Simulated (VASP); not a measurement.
# Band structure of CaCo₂As₂ by spin

CaCo₂As₂ in the tetragonal space group I4/mmm, with a = 4.002 Å and c = 10.085 Å. An r²SCAN calculation by VASP (5 × 5 × 5 k-points). The cell of 5 atoms carries a moment of 1.54 μB. Zero is the Fermi level, the same for both spins.

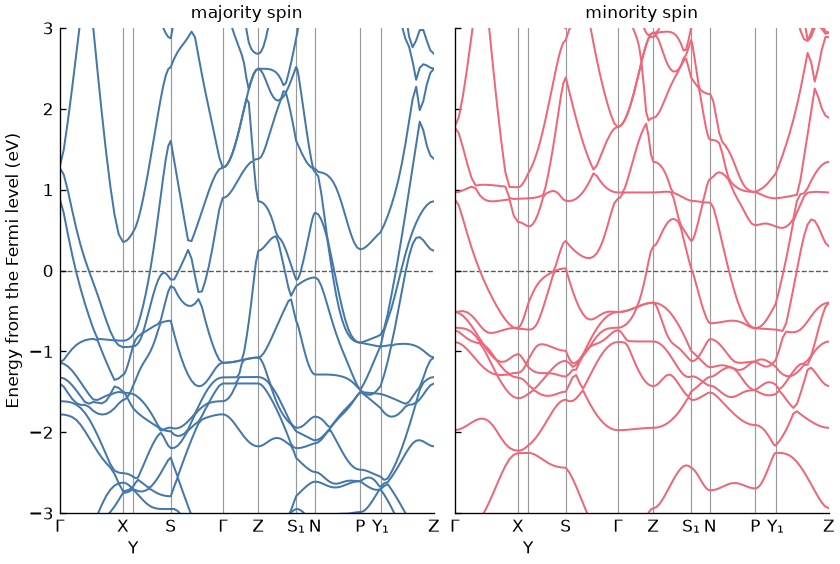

Three majority bands cross the Fermi level. Two minority bands cross the Fermi level. The bands are those of this one magnetic state; whether another order of the moments lies lower isn't tested here. The run leaves out spin–orbit coupling, which splits some of these bands by up to a few tenths of an eV.

The run (VASP, SCF and bands, r2SCAN, spin-polarised, CaCo2As2, 5 atoms, k-mesh 5×5×5, cutoff 400 eV) took 2.2 min on 8 MPI ranks of Intel Xeon 6975P-C (Granite Rapids), shared host.
